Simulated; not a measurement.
# H_i (antibonding, by C) in SiC (P6_3mc), charge −1, part 2 of 2

One charge state (−1) of a hydrogen interstitial in SiC (P6_3mc), run in a cell of 108 host atoms with 1 H put in.

Plane-wave PAW DFT, r2SCAN and HSE06; relaxation and single points of a defect supercell at fixed charge in a uniform background.

So far. Step 2 (Geometry, r2SCAN): Among the atoms that came to bonding distance: Si101–Si5 2.44 Å (from 3.08); Si101–Si77 2.45 Å (from 3.08).

In doubt: a hybrid run on one k-point, which bears on gaps, levels and energies.

### Step 3. Relaxation, HSE06

Level of this step: plane-wave PAW DFT, HSE06; relaxation of all atoms of a supercell at fixed charge in a uniform background; PAW set soft_1.

A change of functional changes the forces, most of all where a carrier localises, so the structure is relaxed again under HSE06.

File qm1.hrelax/input.yaml:

```yaml
crystal:
  checkpoint: "../qm1.relax.run"
  host: checkpoint
total_charge: -1
basis:
  ecutwfc: 420
  xc_grid: 2
hamiltonian:
  xc: hse06
  pseudopotentials: { kind: paw, paw: { folder: soft_1 } }
kpoints:
  mp_grid: { grid: [1, 1, 1], shift: [0.25, 0.25, 0.25] }
scf:
  occupations: { method: fixed }
  max_iter: 80
output:
  forces: true
  charged_corrections:
    epsilon: [7.09, 7.09, 7.35]
    static_epsilon: [10.43, 10.43, 10.95]
    defect_position: [0.490717, 0.509283, 0.565916]
relax:
  f_tol: 0.03
  max_steps: 40
  escape_saddle: false
checkpoint:
  write: "../qm1.hrelax.run"
  compress: false
  write_wavefunctions: true
  write_every: 100000
```

Run with:

```bash
$ dft run input.yaml --threads 8 --pin off --max-ram 18841MiB --backend cpu --events-out ev --progress --plain --runs-dir out
```

Numbers of over 12 decimals in the logs are rounded to 6 here.

The program printed:

```text
[...]
Warning: kpoints.mp_grid.shift: disabling space-group detection — at a shift other than 0 and half a step a hybrid functional's run that is held to the crystal's symmetry can end above its lowest state, and by default nothing tells of it, so the full k-mesh [...]
crystal.checkpoint: the structure is that of <dir>, a `relax` run, at its step 16: its result, under r2scan at a charge of -1 e; 109 atoms read, 0 with a starting moment; this deck's functional is hse06; no density is read with it (checkpoint.read); [...]
exact exchange: scf.exx.singularity resolves to wigner_seitz, which cuts the screened interaction at the faces of the exchange supercell's Wigner-Seitz cell, so that each pair interacts once, at the shortest of its separations (the periodic images that this [...]
[...]
davidson cushion auto → on  (no smearing: the cushion is to keep the highest requested band from converging to the state above it; pin scf.eigensolver.cushion to override)
Crystal: 109 atoms, lattice volume = 1116.095 Å³
Basis set: ecut = 420 eV, 21747 PW (Γ), exchange–correlation on 128×128×216 points (8 copies of the dense FFT grid, shifted against one another)
Bands: 326, of which v1, the nominal top of the filled ones, is band 217 counted from 1 (216 counted from 0)
Symmetry: 1 space group operations
k-points: 1
[...]
SCF iter   1: F=—  HF=-47989.955048 eV  |F-HF|=—  |Δ(HF+E_count)|=         —  Δρ=1.37e-1  dr2=2.55e2  ethr=1.00e-1  ⟨swp⟩=5.0  Hψ=1290  notcnv=0
[...]
SCF iter  15: F=-47911.954168 eV  HF=-47911.954168 eV  |F-HF|=4.17e-8  |Δ(HF+E_count)|=   1.20e-8  Δρ=2.04e-6  dr2=7.58e-8  ethr=1.11e-10  ⟨swp⟩=4.0  Hψ=844  notcnv=0
SCF 1 converged in 15 iterations: F = -47911.954168 eV  dr2 = 7.58e-8
[...]
Exchange kernel: α = 0.2500, screened, ω = 0.2079 Å⁻¹, Wigner–Seitz truncation, v(0) = 889.3180 eV·Å³, q-mesh 1×1×1, nearest image of the exchange supercell L = 9.24 Å, pair-density grid 40×40×72, without the augmentation charges, whose exchange is taken in [...]
Frozen-core exchange: fock
[...]
SCF iter  10: F=-47946.414631 eV  HF=-47946.414640 eV  |F-HF|=9.04e-6  |Δ(HF+E_count)|=   4.39e-5  Δρ=1.75e-5  dr2=1.22e-5  ethr=5.04e-9  ⟨swp⟩=5.0  Hψ=1150  notcnv=0
SCF 2 stopped early in 10 iterations: F = -47946.414631 eV  dr2 = 1.22e-5
  Residual-converged pass: ⟨swp⟩=3.0  Hψ=811  notcnv=0  max |occ|·‖R‖ = 5.3e-6 eV (tolerance 6.7e-6 eV)  dr2=1.22e-5  dr2_onsite=1.08e-7  max |Δocc| = 0.0e0
hybrid outer 1: dexx = +1.483e-1 eV, tail = 7.20e-5 eV
SCF iter   1: F=—  HF=-47946.413850 eV  |F-HF|=—  |Δ(HF+E_count)|=         —  Δρ=2.27e-5  dr2=9.46e-6  ethr=8.30e-8  ⟨swp⟩=6.0  Hψ=813  notcnv=0
[...]
SCF iter   4: F=-47946.413850 eV  HF=-47946.413850 eV  |F-HF|=3.93e-8  |Δ(HF+E_count)|=   1.91e-7  Δρ=1.26e-6  dr2=5.43e-8  ethr=2.12e-10  ⟨swp⟩=4.0  Hψ=819  notcnv=0
SCF 3 converged in 4 iterations: F = -47946.413850 eV  dr2 = 5.43e-8
[...]
hybrid outer 2: dexx = +2.129e-6 eV, tail = 1.12e-7 eV, Δε = 9.53e-4 eV (about 5.02e-5 eV left of the loop's levels), ΔF = 6.03e-3 eV/Å (tail 8.86e-4)
relax step   1: F+E_penalty+E_count = -47946.41385055 eV  Δ(F+E_penalty+E_count) = +0.000e0 eV  max|allowed force component| = 1.744e-1 eV/Å  Δτ_max = 0.0000 Å  (29 SCF iters, accepted)
[...]
relax step   2: F+E_penalty+E_count = -47946.41641002 eV  Δ(F+E_penalty+E_count) = -2.559e-3 eV  max|allowed force component| = 7.667e-2 eV/Å  Δτ_max = 0.0113 Å  (12 SCF iters, dr2 threshold 1.90e-6 eV, accepted)
[...]
relax step   3: F+E_penalty+E_count = -47946.41700219 eV  Δ(F+E_penalty+E_count) = -5.922e-4 eV  max|allowed force component| = 1.370e-2 eV/Å  Δτ_max = 0.0078 Å  (12 SCF iters, accepted)
hybrid SCF converged: 2 outer / 12 inner (+0 warm-up), last move |dexx| = 9.83e-9 eV, tail = 1.13e-8 eV
Stability not checked: this state was not tested for a lower state beside it, because the functional holds exact exchange (a hybrid, or Hartree-Fock), whose exchange loop this test does not read (fock_operator; see scf.lower_state_search)
Free energy (F): -47946.417002 eV
[...]
Internal energy: -47946.417002 eV  (E = F + TS)
E sigma→0 (E₀):  -47946.417002 eV
Fermi energy:    11.265388 eV
[...]
--- Forces (eV/Å), atoms counted from 1 ---
  atom   1  Si     0.00011953    -0.00071209    -0.00082975
  atom   2  Si     0.00050113     0.00141198    -0.00049238
  [... 20 atoms left out ...]
  atom  23  C     -0.00406671     0.00016249     0.00301361
  [... 27 atoms left out ...]
  atom  51  Si    -0.00017881    -0.00181085    -0.00370172
  [... 1 atom left out ...]
  atom  53  Si     0.00452862    -0.00023794     0.00383006
  [... 3 atoms left out ...]
  atom  57  C     -0.00262178     0.00141949     0.00096268
  [... 1 atom left out ...]
  atom  59  C     -0.00046285    -0.00588403    -0.00746904
  [... 3 atoms left out ...]
  atom  63  Si     0.00190255     0.00125538    -0.00373663
  [... 1 atom left out ...]
  atom  65  Si     0.00468297     0.00203285    -0.00145666
  [... 5 atoms left out ...]
  atom  71  C     -0.01369482    -0.00824246     0.01016983
  [... 29 atoms left out ...]
  atom 101  Si     0.00360315     0.00070186    -0.00643268
  [... 7 atoms left out ...]
  atom 109  H     -0.00093514     0.00379024     0.00788865
  max |Σ_I F_I| component: 2.78e-4 eV/Å
[...]
--- Band table (eV) ---
[...]
guard bands above this table: 30 of the run's 326 bands. The solve was not asked for them (output.publish_guard_bands: true or output.eigenvalues: true publishes all)
--- Relaxed structure (3 steps of the walk, 3 accepted, 0 SCFs on fresh bases) ---
  F+E_penalty+E_count = -47946.41700219 eV   max|allowed force component| = 1.370e-2 eV/Å
  atoms:
    - { symbol: Si, position: [0.109568, 0.218907, 0.833305] }
    - { symbol: Si, position: [0.221902, 0.112689, 0.332849] }
    [... 20 atoms left out ...]
    - { symbol: C, position: [0.221710, 0.443061, 0.541422] }
    [... 27 atoms left out ...]
    - { symbol: Si, position: [0.549700, 0.434466, 0.670750] }
    [... 1 atom left out ...]
    - { symbol: Si, position: [0.326075, 0.326506, 0.500697] }
    [... 3 atoms left out ...]
    - { symbol: C, position: [0.442092, 0.550661, 0.709306] }
    [... 1 atom left out ...]
    - { symbol: C, position: [0.539814, 0.415223, 0.548276] }
    [... 3 atoms left out ...]
    - { symbol: Si, position: [0.552102, 0.773696, 0.667316] }
    [... 1 atom left out ...]
    - { symbol: Si, position: [0.332387, 0.665663, 0.500564] }
    [... 5 atoms left out ...]
    - { symbol: C, position: [0.548115, 0.778107, 0.545233] }
    [... 29 atoms left out ...]
    - { symbol: Si, position: [0.710794, 0.758634, 0.483806] }
    [... 7 atoms left out ...]
    - { symbol: H, position: [0.608467, 0.545817, 0.530223] }
```

It took 11 min on 8 threads of Arm Neoverse V1, shared host; peak memory 3.5 GiB.

The steps of the relaxation:

```
step  energy less that of the first step (eV)  largest force component (eV/Å)
   1                                   0.0000                          0.1744
   2                                  -0.0026                          0.0767
   3                                  -0.0032                          0.0137
```

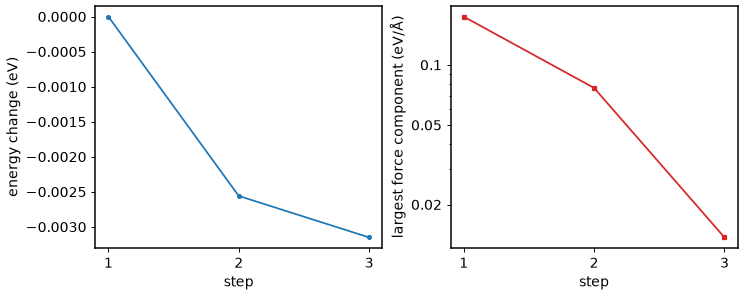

Energy and largest force along the relaxation.

The atoms that moved most (Å):

```
 atom      dx      dy      dz  length
Si101  -0.001   0.016  -0.011   0.019
 H109   0.000  -0.001   0.006   0.006
```

The largest force component ends at 0.0137 eV/Å, within the tolerance of 0.03 eV/Å. The energy fell by 0.00 eV.

Neighbours of H109 at the end:

```
 atom  distance (Å)
  C59         1.080
Si101         1.841
 Si51         2.302
 Si89         2.369
 Si53         2.413
 C107         2.437
  C71         2.482
 C104         2.614
```

### Step 4. Levels and charges at this geometry

This run also reports how far each state near the gap is spread.

File qm1.hybq/input.yaml:

```yaml
crystal:
  checkpoint: "../qm1.hrelax.run"
  host: checkpoint
total_charge: -1
basis:
  ecutwfc: 420
  xc_grid: 2
hamiltonian:
  xc: hse06
  pseudopotentials: { kind: paw, paw: { folder: soft_1 } }
kpoints:
  mp_grid: { grid: [1, 1, 1], shift: [0.25, 0.25, 0.25] }
scf:
  occupations: { method: fixed }
  max_iter: 80
output:
  forces: true
  charged_corrections:
    epsilon: [7.09, 7.09, 7.35]
    static_epsilon: [10.43, 10.43, 10.95]
    defect_position: [0.490717, 0.509283, 0.565916]
  eigenvalues: true
  eigenstates: { localisation: true }
  populations: true
checkpoint:
  read: "../qm1.hrelax.run"
  write: "../qm1.hybq.run"
  compress: false
  write_wavefunctions: false
  write_every: 100000
```

The program printed:

```text
[...]
Crystal: 109 atoms, lattice volume = 1116.095 Å³
Basis set: ecut = 420 eV, 21747 PW (Γ), exchange–correlation on 128×128×216 points (8 copies of the dense FFT grid, shifted against one another)
Bands: 326, of which v1, the nominal top of the filled ones, is band 217 counted from 1 (216 counted from 0)
Symmetry: 1 space group operations
k-points: 1
[...]
Stability of the state it starts from, as read at its close in the unpolarized treatment: not read, because the functional holds exact exchange (a hybrid, or Hartree-Fock), whose exchange loop this test does not read (fock_operator)
[...]
Frozen-core exchange: fock
[...]
SCF iter   2: F=-47946.417002 eV  HF=-47946.417002 eV  |F-HF|=3.14e-9  |Δ(HF+E_count)|=  9.75e-10  Δρ=4.27e-7  dr2=3.97e-9  ethr=2.04e-12 (applied; sched 1.27e-12)  ⟨swp⟩=4.0  Hψ=825  notcnv=0
SCF 1 converged in 2 iterations: F = -47946.417002 eV  dr2 = 3.97e-9
[...]
[... 5 atoms left out ...]
  atom  71  C     -0.01375756    -0.00827530     0.01023967
  [... 29 atoms left out ...]
  atom 101  Si     0.00359467     0.00082304    -0.00647361
  [... 7 atoms left out ...]
  atom 109  H     -0.00093802     0.00378630     0.00790267
  max |Σ_I F_I| component: 4.15e-5 eV/Å
[...]
F Makov-Payne    = n/a  (the rows are of the electrons' constant alone; dft place-levels tells what screens the charge)
[...]
--- Band table (eV) ---
[...]
--- Löwdin populations: 109 sites ---
  site symbol       q [e]
     0     Si      2.9654
     1     Si      2.9682
  [... 20 atoms left out ...]
    22      C      4.9575
  [... 27 atoms left out ...]
    50     Si      2.9624
  [... 1 atom left out ...]
    52     Si      2.9628
  [... 3 atoms left out ...]
    56      C      4.9573
  [... 1 atom left out ...]
    58      C      4.8894
  [... 3 atoms left out ...]
    62     Si      2.9743
  [... 1 atom left out ...]
    64     Si      2.9598
  [... 5 atoms left out ...]
    70      C      4.9600
  [... 29 atoms left out ...]
   100     Si      3.3309
  [... 7 atoms left out ...]
   108      H      0.8490
  spilling = 0.010334 (of n_electrons = 434.000000)
[key lines of the parts left out:]
Free energy (F): -47946.417002 eV
Fermi energy:    11.265396 eV
```

Wall time 2.9 min (8 threads); peak memory 3.8 GiB.

States next to the filling edge at the first k-point, on the run's own zero (eigenstates.tsv). The participation number counts the atoms that a state is spread over, of 109; bands count from 0.

```
spin  band  energy (eV)  occupation  participation  largest share on  share
both   211        8.240        2.00           69.4               C11   0.04
both   212        8.352        2.00           75.0              C105   0.03
both   213        8.396        2.00           70.6               C11   0.03
both   214        8.455        2.00           68.2               C47   0.05
both   215        8.614        2.00           72.4               C47   0.03
both   216       11.265        2.00           14.1             Si101   0.22
both   217       12.269        0.00           76.8              Si88   0.02
both   218       12.338        0.00           63.6              Si16   0.03
both   219       12.672        0.00           76.2              Si75   0.03
both   220       12.771        0.00           92.4              Si27   0.02
both   221       13.028        0.00           93.1             Si101   0.03
```

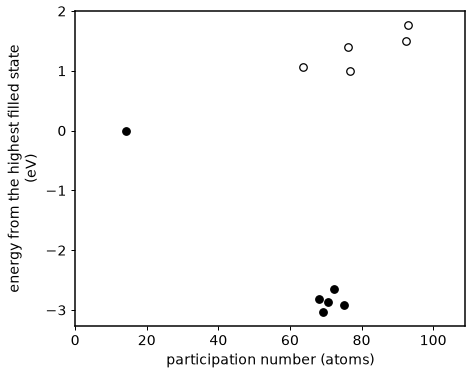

States next to the filling edge at the first k-point: energy against spread. Filled marks are occupied, open marks empty.

Under HSE06 at one point at (¼, ¼, ¼), the highest filled state is spread over 14 of 109 atoms, and the lowest empty one, 1.00 eV above it, is spread over 77 of 109 atoms.

Löwdin populations of the atoms near the centre, and their excess over far atoms of the same element, which can also hold differences between inequivalent host sites (the log counts sites from 0):

```
 atom  distance from the centre (Å)  electrons  excess
 H109                          1.10      0.849       -
  C59                          1.19      4.889  -0.069
 Si53                          1.89      2.963  -0.010
 Si51                          1.91      2.962  -0.011
  C23                          2.27      4.958  -0.001
  C57                          2.28      4.957  -0.001
  C71                          2.29      4.960   0.001
Si101                          2.51      3.331   0.358
```

### Step 5. Outcome

* charge: −1
* total moment: none, the run has no spin polarisation
* energy gained in the first finished relaxation of this state as set up: 4.69 eV, from the start as set up
* largest displacement from the places given at the start (HSE06): 1.12 Å, counted against the far atoms
* neighbours of H109 (HSE06): C 1.08, Si 1.84, Si 2.30, Si 2.37, Si 2.41, C 2.44, C 2.48 Å
* highest filled state at the first k-point: spread over 14 of 109 atoms
* lowest empty state at the first k-point: 1.00 eV above it, spread over 77 of 109 atoms

In words: At charge −1 the cell relaxes by 4.69 eV from its start (a figure that depends in part on that start) in its first finished relaxation; after the last one (HSE06) atoms stand up to 1.12 Å from the places given at the start; at the first k-point the highest filled state is spread over 14 of 109 atoms and the lowest empty one lies 1.00 eV above it. The energy fell by 4.695 eV from the randomly displaced start; against the sites as typed, H109 ends farthest off, by 1.11 Å, once the mean shift is taken out. H109 ends 1.11 Å from where it was put, so the defect's name tells the start alone. Under HSE06, first to last step the energy falls by 0.003 eV; the largest move, 0.019 Å, is that of Si101. What this leaves open: one k-point off the zone centre stands for the whole zone.

[Logs are printed without paths, hosts, clocks, repeated set-up lines and the standing remarks that a program may print on its own settings, such as how far it seeks lower states.]

[Hosts, paths, dates, database ids (printed as entryN), source tags and the programs' standing remarks are cut or masked in the printed files.]

[A defect's name tells the site on which it was built; relaxed atoms can leave that site.]

[For some hosts the program warned that the k-mesh of the response run may be too coarse for force constants and the static dielectric constant; such warnings are not shown here.]
